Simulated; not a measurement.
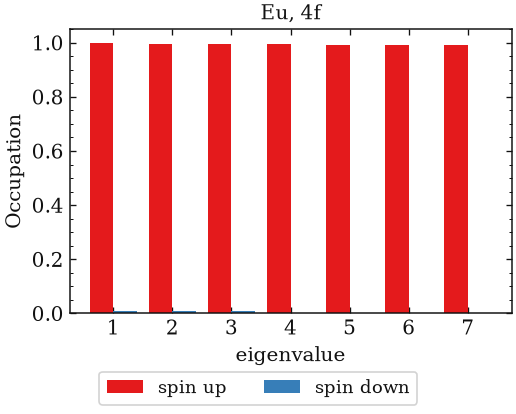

Eigenvalues of the local occupation matrix of the f shell (Löwdin-orthogonalised atomic projectors).

System: CsEuCl3, space group P4mm, 5 atoms in the cell.

```xyz
5
Lattice="5.6792 0.0000 0.0000 0.0000 5.6792 0.0000 0.0000 0.0000 5.6784" Properties=species:S:1:pos:R:3 pbc="T T T"
Cs    0.0000    0.0000    0.0063
Eu    2.8396    2.8396    2.8248
Cl    2.8396    2.8396    5.6613
Cl    0.0000    2.8396    2.8120
Cl    2.8396    0.0000    2.8120
```

Computed with an electronic-structure code: DFT PBE, scalar-relativistic, plane waves, PAW, spin-polarised, 4×4×4 k mesh, 420 eV cutoff, Gaussian smearing of 0.02 eV.

> How many states of the shell are filled, counting eigenvalues over 0.6?

Counting eigenvalues over 0.6 as filled, Eu has 7 filled f states (f⁷), 7 up and 0 down; the eigenvalues sum to 7.0.

The run may have settled in a state above the lowest, so this need not be the ground state. Spin-orbit coupling is left out, which matters for Eu. Open shells can settle in several states, and this one need not be the lowest.

Time and hardware: the run behind this (5 atoms in its input) took 13 s of wall time on 8 threads of Intel Xeon Platinum 8488C (Sapphire Rapids), with a peak memory of 0.88 GiB. The host was shared, and the program was a development build.
